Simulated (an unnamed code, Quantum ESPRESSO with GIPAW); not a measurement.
# Shieldings and field gradients in RbAlF4

Aim: the magnetic shielding tensor of every site in RbAlF4 and the field gradients at its nuclei.

Method: DFT, PBEsol, plane-wave PAW (pslibrary 1.0.0 recipes), scalar-relativistic, GIPAW; a patched development version of the program, in Quantum ESPRESSO with GIPAW 8.0dev (patched build).

## (1) Starting point

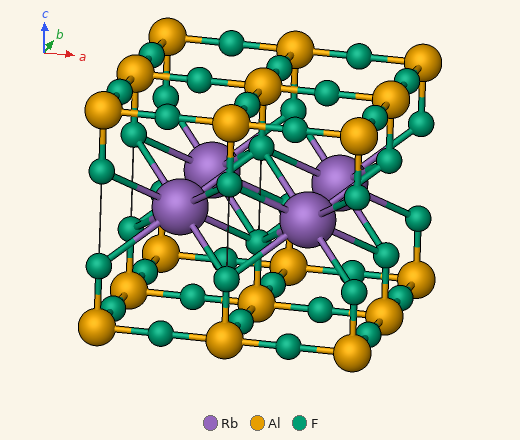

The starting structure, seen slightly off an axis (rubidium purple, aluminium orange, fluorine teal). 2×2×1 cells are drawn. Some periodic images of atoms are drawn too.

As a file:

```cif
data_structure
_symmetry_space_group_name_H-M 'P4/mmm'
_symmetry_Int_Tables_number 123
_cell_length_a 3.6586
_cell_length_b 3.6586
_cell_length_c 6.3061
_cell_angle_alpha 90.000
_cell_angle_beta 90.000
_cell_angle_gamma 90.000
_cell_volume 84.41
loop_
_atom_site_label
_atom_site_type_symbol
_atom_site_symmetry_multiplicity
_atom_site_Wyckoff_symbol
_atom_site_fract_x
_atom_site_fract_y
_atom_site_fract_z
_atom_site_occupancy
Rb1 Rb 1 d 0.50000 0.50000 0.50000 1
Al1 Al 1 a 0.00000 0.00000 0.00000 1
F1 F 2 g 0.00000 0.00000 0.71876 1
F2 F 2 f 0.00000 0.50000 0.00000 1
```

The cell is an entry of the Crystallography Open Database; it need not be the form that is stable at ambient conditions.

This structure had its atoms relaxed beforehand (DFT, PBEsol, plane-wave PAW, default files (PAW set soft_2), scalar-relativistic, the unnamed code), starting from the database entry, since shieldings follow bond lengths closely.

## (2) Ground state

First the ground state. The response equations take the occupied wavefunctions as exact, so conv_thr is set much tighter than for an energy. No empty states are asked for: the response is solved without them. The mesh has a spacing of 0.35 Å⁻¹ at most. The PAW files were made with ld1.x from the pslibrary 1.0.0 recipes, with GIPAW reconstruction switched on (the recipe of F slightly mended, as the packaged one fails to give a sound file).

Contents of scf.in:

```
&control
  calculation = 'scf'
  prefix = 'x'
  outdir = './tmp/'
  pseudo_dir = './'
/
&system
  ibrav = 0
  nat = 6
  ntyp = 3
  ecutwfc = 55
  ecutrho = 330
  nbnd = 20
/
&electrons
  conv_thr = 1.0d-10
  mixing_beta = 0.7
  electron_maxstep = 100
/
ATOMIC_SPECIES
  Rb 85.468 Rb.pbesol-spn-kjpaw_psl.1.0.0-gipaw.UPF
  Al 26.982 Al.pbesol-n-kjpaw_psl.1.0.0-gipaw.UPF
  F 18.998 F.pbesol-n-kjpaw_psl.1.0.0-gipaw.UPF
CELL_PARAMETERS angstrom
  3.65860000 0.00000000 0.00000000
  0.00000000 3.65860000 0.00000000
  0.00000000 0.00000000 6.30610000
ATOMIC_POSITIONS crystal
  Rb 0.50000000 0.50000000 0.50000000
  Al -0.00000000 0.00000000 0.00000000
  F 0.00000000 0.00000000 0.71875810
  F 0.00000000 0.00000000 0.28124190
  F -0.00000000 0.50000000 0.00000000
  F 0.50000000 0.00000000 0.00000000
K_POINTS automatic
  5 5 3 1 1 1
```

Run with:

```bash
mpirun -np 4 pw.x -nk 4 -in scf.in > scf.out
```

Log:

```text
using ibrav=0 with symmetry is DISCOURAGED, use correct ibrav instead

     bravais-lattice index     =            0
     lattice parameter (alat)  =       6.9138  a.u.
     unit-cell volume          =     569.6227 (a.u.)^3
     number of atoms/cell      =            6
     number of atomic types    =            3
     number of electrons       =        40.00
     number of Kohn-Sham states=           20
     kinetic-energy cutoff     =      55.0000  Ry
     charge density cutoff     =     330.0000  Ry
     scf convergence threshold =      1.0E-10
     mixing beta               =       0.7000
     number of iterations used =            8  plain     mixing
     Exchange-correlation= SLA-PW-PSX-PSC
                           (   1   4  10   8   0   0   0)
[...]
Rb                9.00    85.46800     Rb( 1.00)
     Al                3.00    26.98200     Al( 1.00)
     F                 7.00    18.99800     F ( 1.00)

     16 Sym. Ops., with inversion, found
[...]
number of k points=    12
[...]
Dense  grid:    57641 G-vectors     FFT dimensions: (  40,  40,  72)

     Smooth grid:    31389 G-vectors     FFT dimensions: (  36,  36,  60)

     Check: negative core charge=   -0.000002

     Initial potential from superposition of free atoms

     starting charge      39.9757, renormalised to      40.0000
     Starting wfcs are   28 randomized atomic wfcs

     Self-consistent Calculation

     iteration #  1     ecut=    55.00 Ry     beta= 0.70
     Davidson diagonalization with overlap
     ethr =  1.00E-02,  avg # of iterations =  2.0

     total energy              =    -510.30445235 Ry
     estimated scf accuracy    <       0.62495055 Ry

     iteration #  2     ecut=    55.00 Ry     beta= 0.70
     Davidson diagonalization with overlap
     ethr =  1.56E-03,  avg # of iterations =  2.6

     total energy              =    -510.50506941 Ry
     estimated scf accuracy    <       0.48043253 Ry

     iteration #  3     ecut=    55.00 Ry     beta= 0.70
     Davidson diagonalization with overlap
     ethr =  1.20E-03,  avg # of iterations =  2.0

     total energy              =    -510.58773326 Ry
     estimated scf accuracy    <       0.00582750 Ry

[...]
total energy              =    -510.59050069 Ry
[...]
iteration # 10     ecut=    55.00 Ry     beta= 0.70
     Davidson diagonalization with overlap
     ethr =  2.97E-11,  avg # of iterations =  2.6

     total energy              =    -510.59050070 Ry
     estimated scf accuracy    <          3.9E-10 Ry

     iteration # 11     ecut=    55.00 Ry     beta= 0.70
     Davidson diagonalization with overlap
     ethr =  9.65E-13,  avg # of iterations =  3.7

     End of self-consistent calculation
     [one-electron energies left out]

!    total energy              =    -510.59050070 Ry
     total all-electron energy =     -7241.082546 Ry
     estimated scf accuracy    <          3.8E-11 Ry

     The total energy is the sum of the following terms:
     one-electron contribution =    -110.93157538 Ry
     hartree contribution      =      80.22261294 Ry
     xc contribution           =     -60.03153015 Ry
     ewald contribution        =    -164.86893298 Ry
     one-center paw contrib.   =    -254.98107513 Ry

     convergence has been achieved in  11 iterations
[...]
JOB DONE.
```

Hardware: 4 MPI ranks of Arm Neoverse V1, shared host.

It converged in 11 cycles to an estimated accuracy of 4e-11 Ry, on 12 irreducible k-points.

## (3) Magnetic response

A uniform field breaks periodicity, so gipaw.x applies it as a wave of small q and takes the limit. It solves for the first-order states, builds the induced current and gets the field at each nucleus by Biot–Savart; the PAW spheres add what the smooth waves miss near the nuclei. pawproj makes the reconstruction use the PAW data sets' own projectors.

Contents of nmr.in:

```
&inputgipaw
  job = 'nmr'
  prefix = 'x'
  tmp_dir = './tmp/'
  restart_mode = 'from_scratch'
  verbosity = 'low'
  q_gipaw = 0.01
  spline_ps = .true.
  conv_threshold = 1.0d-14
  use_nmr_macroscopic_shape = .false.
  pawproj(1) = .true.
  pawproj(2) = .true.
  pawproj(3) = .true.
/
```

Run with:

```bash
mpirun -np 4 gipaw.x -in nmr.in > nmr.out
```

Log:

```text
[banner, memory and clock lines left out]
[a note of our patched build left out]

     Parallelizing q-star over 1 images

     IMPORTANT: XC functional enforced from input :
     Exchange-correlation= PBESOL
                           (   1   4  10   8   0   0   0)
     Any further DFT definition will be discarded
     Please, verify this is what you really want

     Check: negative core charge=   -0.000002
[...]
projs nearly linearly dependent: l=0  n1,n2= 1, 2  s=  0.99580793
[...]
alpha_pv=     45.2537 eV

     spline_ps is .false., expect some extrapolation errors

     q-space interpolation up to    66.00 Rydberg

     GIPAW job: nmr
     NMR macroscopic correction: no
[...]
Computing the magnetic susceptibility     isolve=0    ethr=  0.1000E-13
     Starting from scratch
     k-point #    1 of    12      pool #  1
[...]
End of magnetic susceptibility calculation

     f-sum rule (1st term):
           -35.7782          0.0000          0.0000
             0.0000        -35.7782          0.0000
             0.0000          0.0000        -35.7751

     f-sum rule (2nd term):
            -1.5059          0.0000          0.0000
             0.0000         -1.5059          0.0000
             0.0000          0.0000         -1.5091

     f-sum rule (should be   -37.2739):
           -37.2842          0.0000          0.0000
             0.0000        -37.2842          0.0000
             0.0000          0.0000        -37.2842

[... susceptibilities left out ...]
     Contributions to the NMR chemical shifts: -------------------------------

     Macroscopic shape contribution in ppm:                    0.00
             0.0000          0.0000          0.0000
             0.0000          0.0000          0.0000
             0.0000          0.0000          0.0000

     Core contribution in ppm:

     Atom  1  Rb  pos: (  0.500000  0.500000  0.861819)  core sigma:        3326.77
     Atom  2  Al  pos: (  0.000000  0.000000  0.000000)  core sigma:         765.91
     Atom  3  F   pos: (  0.000000  0.000000  1.238878)  core sigma:         305.83
     Atom  4  F   pos: (  0.000000  0.000000  0.484759)  core sigma:         305.83
     Atom  5  F   pos: (  0.000000  0.500000  0.000000)  core sigma:         305.83
     Atom  6  F   pos: (  0.500000  0.000000  0.000000)  core sigma:         305.83

     Bare contribution in ppm:

     Atom  1  Rb  pos: (  0.500000  0.500000  0.861819)  bare sigma:         110.29
[...]
Atom  2  Al  pos: (  0.000000  0.000000  0.000000)  bare sigma:         -17.94
[...]
Atom  3  F   pos: (  0.000000  0.000000  1.238878)  bare sigma:          90.45
[...]
Atom  4  F   pos: (  0.000000  0.000000  0.484759)  bare sigma:          90.45
[...]
Atom  5  F   pos: (  0.000000  0.500000  0.000000)  bare sigma:          93.99
[...]
Atom  6  F   pos: (  0.500000  0.000000  0.000000)  bare sigma:          93.99
[...]
Diamagnetic contribution in ppm:

     Atom  1  Rb  pos: (  0.500000  0.500000  0.861819)  dia sigma:         -15.99
[...]
Atom  2  Al  pos: (  0.000000  0.000000  0.000000)  dia sigma:           2.08
[...]
Atom  3  F   pos: (  0.000000  0.000000  1.238878)  dia sigma:          43.31
[...]
Atom  4  F   pos: (  0.000000  0.000000  0.484759)  dia sigma:          43.31
[...]
Atom  5  F   pos: (  0.000000  0.500000  0.000000)  dia sigma:          43.73
[...]
Atom  6  F   pos: (  0.500000  0.000000  0.000000)  dia sigma:          43.73
[...]
Paramagnetic contribution in ppm:

     Atom  1  Rb  pos: (  0.500000  0.500000  0.861819)  para sigma:        -975.87
[...]
Atom  2  Al  pos: (  0.000000  0.000000  0.000000)  para sigma:        -191.38
[...]
Atom  3  F   pos: (  0.000000  0.000000  1.238878)  para sigma:         160.08
[...]
Atom  4  F   pos: (  0.000000  0.000000  0.484759)  para sigma:         160.08
[...]
Atom  5  F   pos: (  0.000000  0.500000  0.000000)  para sigma:         169.03
[...]
Atom  6  F   pos: (  0.500000  0.000000  0.000000)  para sigma:         169.03
[...]
Paramagnetic US occ-occ contribution in ppm:

     Atom  1  Rb  pos: (  0.500000  0.500000  0.861819)  para_oo sigma:          -2.41
[...]
Atom  2  Al  pos: (  0.000000  0.000000  0.000000)  para_oo sigma:          -2.39
[...]
Atom  3  F   pos: (  0.000000  0.000000  1.238878)  para_oo sigma:          -1.05
[...]
Atom  4  F   pos: (  0.000000  0.000000  0.484759)  para_oo sigma:          -1.05
[...]
Atom  5  F   pos: (  0.000000  0.500000  0.000000)  para_oo sigma:          -1.36
[...]
Atom  6  F   pos: (  0.500000  0.000000  0.000000)  para_oo sigma:          -1.36
[...]
Paramagnetic US L_R Q_R contribution in ppm:

     Atom  1  Rb  pos: (  0.500000  0.500000  0.861819)  para_lq sigma:         719.88
[...]
Atom  2  Al  pos: (  0.000000  0.000000  0.000000)  para_lq sigma:          -7.80
[...]
Atom  3  F   pos: (  0.000000  0.000000  1.238878)  para_lq sigma:        -302.57
[...]
Atom  4  F   pos: (  0.000000  0.000000  0.484759)  para_lq sigma:        -302.57
[...]
Atom  5  F   pos: (  0.000000  0.500000  0.000000)  para_lq sigma:        -297.28
[...]
Atom  6  F   pos: (  0.500000  0.000000  0.000000)  para_lq sigma:        -297.28
[...]
Total NMR chemical shifts in ppm: ---------------------------------------
     (adopting the Simpson convention for anisotropy and asymmetry)-----------

     Atom  1  Rb  pos: (  0.500000  0.500000  0.861819)  Total sigma:        3162.67
          3183.4050         -0.0000          0.0000
             0.0000       3183.4050         -0.0000
             0.0000         -0.0000       3121.1944

     Rb      1    anisotropy:    -62.21    eta:    0.0000
[...]
Atom  2  Al  pos: (  0.000000  0.000000  0.000000)  Total sigma:         548.48
           534.7423         -0.0000         -0.0000
            -0.0000        534.7423         -0.0000
             0.0000          0.0000        575.9512

     Al      2    anisotropy:     41.21    eta:    0.0000
[...]
Atom  3  F   pos: (  0.000000  0.000000  1.238878)  Total sigma:         296.05
           285.7439         -0.0000          0.0000
             0.0000        285.7439          0.0000
             0.0000         -0.0000        316.6723

     F       3    anisotropy:     30.93    eta:    0.0000
[...]
Atom  4  F   pos: (  0.000000  0.000000  0.484759)  Total sigma:         296.05
[... its tensor is left out ...]
     Atom  5  F   pos: (  0.000000  0.500000  0.000000)  Total sigma:         313.94
           284.8348          0.0000          0.0000
            -0.0000        363.7761          0.0000
             0.0000          0.0000        293.2053

     F       5    anisotropy:     74.76    eta:    0.1680
[...]
Atom  6  F   pos: (  0.500000  0.000000  0.000000)  Total sigma:         313.94
[... its tensor is left out ...]
```

The f-sum rule is met to 0.010 of 37.3 (0.03 %). Converged shieldings require that this miss be small, but a small miss does not prove them.

From the symmetric part of each tensor, with principal values σ11 ≤ σ22 ≤ σ33: σ_iso is their mean, the span is σ33 − σ11 and the skew 3(σ_iso − σ22)/span. (gipaw.x prints an anisotropy in another convention.)

```csv
site,atom no.,atoms in cell,σ_iso (ppm),span (ppm),skew
Rb,1,1,3163,62,-1.00
Al,2,1,548.5,41.2,1.00
F(1),3,2,296.1,30.9,1.00
F(2),5,2,313.9,78.9,0.79
```

The macroscopic shape term is switched off. For a spherical sample the valence susceptibility of this run would add about 8 ppm to every site, a rough estimate, since the susceptibility converges slowly and lacks part of the PAW terms. Differences within the crystal don't depend on it, but shieldings of different compounds can't be compared to better than a few ppm without it.

An axis of order three or more runs through Rb, Al and F(1), so two principal values coincide and the skew is ±1. In this run the largest span is that of F(2) (site symmetry mmm), with principal values 284.8, 293.2 and 363.8 ppm. On F(1) the most shielded direction lies along its short bond to Al: a field along the bond can't mix the bonding orbital with those across it, so the paramagnetic term is smallest there.

How the isotropic values are made up (ppm). The core part is that of the free atom's core; bare is the current of the smooth valence states; the last two are what the PAW spheres add to the diamagnetic and the paramagnetic current:

```
site    core   bare  reconstruction, dia  reconstruction, para
  Rb  3326.8  110.3                -16.0                -258.4
  Al   765.9  -17.9                  2.1                -201.6
F(1)   305.8   90.4                 43.3                -143.5
F(2)   305.8   94.0                 43.7                -129.6
```

## (4) Quadrupolar couplings

27Al and 87Rb have a quadrupole moment, which couples to the field gradient and broadens the lines. The gradient is a property of the ground-state density and needs no response; it is taken from a second code that counts the whole PAW charge. C_Q = eQV_zz/h, with Q = 0.1466 barn for 27Al, 0.1335 barn for 87Rb.

This step: DFT, PBEsol, plane-wave PAW, default files (PAW set soft_2), scalar-relativistic, field gradients (unnamed code), on the same atoms.

Contents of input.yaml:

```yaml
crystal:
  lattice:
    - [3.6586, 0.0, 0.0]
    - [0.0, 3.6586, 0.0]
    - [0.0, 0.0, 6.3061]
  atoms:
    - { symbol: Rb, position: [0.5, 0.5, 0.5] }
    - { symbol: Al, position: [0.0, 0.0, 0.0] }
    - { symbol: F, position: [0.0, 0.0, 0.7187581039] }
    - { symbol: F, position: [0.0, 0.0, 0.2812418961] }
    - { symbol: F, position: [0.0, 0.5, 0.0] }
    - { symbol: F, position: [0.5, 0.0, 0.0] }
kpoints:
  mp_grid: { grid: [5, 5, 3] }
scf:
  occupations: { method: fixed }
hamiltonian:
  xc: pbesol
output:
  forces: false
  stress: false
  efg: { quadrupole_moments_barn: { Rb: 0.1335, Al: 0.1466 } }
  write_density: true
  write_potential: true
  elf: true
  volumetric_format: npy
```

Run with:

```bash
dft run input.yaml --threads 4 --pin off --max-ram 8192MiB --backend cpu --events-out ev --progress --plain --runs-dir out
```

Log:

```text
[... set-up, SCF cycles and energies left out ...]
--- PAW observables at the nuclei: V_zz in 10²¹ V/m², potentials from the cell's mean, atoms counted from 1 ---
  atom   1  Rb V_zz =    +0.451481   η = 0.0000   by run symmetry: allowed   C_q = +1.4574 MHz
  atom   2  Al V_zz =    -2.528280   η = 0.0000   by run symmetry: allowed   C_q = -8.9622 MHz
  atom   3  F  V_zz =    +6.049485   η = 0.0000   by run symmetry: allowed
  atom   4  F  V_zz =    +6.049485   η = 0.0000   by run symmetry: allowed
  atom   5  F  V_zz =   +11.866336   η = 0.0456   by run symmetry: allowed
  atom   6  F  V_zz =   +11.866336   η = 0.0456   by run symmetry: allowed
--- Band table (eV; the first three rows and the last of 12) ---
  k-point 0: bands = ["-20.8149", "-19.6929", "-18.5623", "-17.7513", "-17.6520", "-4.8636", "-4.5516", "-4.5516", "-2.7802", "-2.7802", "-1.2272", "-0.8953", "0.4955", "0.6604", "0.6604", "1.0148", "1.0148", "1.2202", "1.4191", "1.4191", "8.8376", "10.8030", "11.6681", "13.2895", "13.9195", "15.3736"]
  k-point 1: bands = ["-20.8077", "-19.7048", "-18.5623", "-17.7832", "-17.6149", "-4.8529", "-4.5436", "-4.5436", "-2.7989", "-2.7989", "-1.5109", "-0.3219", "0.4927", "0.6600", "0.6600", "0.8000", "1.0582", "1.0582", "1.3905", "1.3905", "9.6045", "10.8722", "11.1923", "12.5360", "14.5099", "15.4687"]
  k-point 2: bands = ["-20.7737", "-19.5821", "-18.6486", "-17.7398", "-17.6888", "-4.8782", "-4.8233", "-4.4984", "-2.9318", "-2.6757", "-1.1420", "-0.6016", "0.0783", "0.4400", "0.4674", "1.0388", "1.0499", "1.1461", "1.3569", "1.4981", "9.6506", "11.2770", "12.2226", "13.1894", "13.7334", "15.2192"]
  k-point 11: bands = ["-20.6351", "-19.0565", "-18.9332", "-17.8259", "-17.7331", "-5.2422", "-5.2238", "-4.7476", "-4.3199", "-1.3889", "-1.0501", "-0.9465", "-0.6518", "-0.2685", "0.5884", "0.8518", "0.9057", "1.3708", "1.7264", "1.7792", "12.2808", "12.6246", "12.9030", "13.2498", "14.6486", "15.3129"]

[the lines on potentials at the nuclei are left out]
```

Wall time 1.4 s (4 threads); peak memory 0.38 GiB; 3.3 s of CPU time.

gipaw.x (job efg) gives them too; on PAW files it lacks the augmentation charge of neighbouring atoms. V_zz in 10²¹ V/m²:

| site | unnamed code | gipaw.x | η_Q, first | η_Q, second |
| --- | --- | --- | --- | --- |
| Rb | 0.451 | 0.789 | 0.00 | 0.00 |
| Al | -2.528 | -2.764 | 0.00 | 0.00 |
| F(1) | 6.049 | 6.357 | 0.00 | 0.00 |
| F(2) | 11.866 | 12.263 | 0.05 | 0.08 |

Among gradients over 0.05 the ratio is farthest from one on Rb, by 75 %; the first column is used below.

Among nuclei of half-integer spin the second-order effect is largest for 27Al on Al (spin 5/2, C_Q -8.96 MHz): at 9.4 T it moves the centre of gravity of the MAS line by -44 ppm from δ_iso, and by a quarter of that at twice the field, by δ_Q = −(3/40)(C_Q/ν0)²(1 + η²/3)[I(I+1) − 3/4]/[I²(2I−1)²] × 10⁶ ppm with ν0 = 104.4 MHz.

[end of part 1 of 2]

[Banner, clock, file and message-heading lines were taken out of the pw.x and gipaw.x logs.]

[Logs are printed without paths, hosts, clocks, repeated set-up lines and the standing remarks that a program may print on its own settings, such as how far it seeks lower states.]

[Hosts, paths, dates, database ids (printed as entryN), source tags and the programs' standing remarks are cut or masked in the printed files.]

[Where no reference line passes its bar on scatter, no shift is given, so a measured shift of this compound may stand uncompared.]
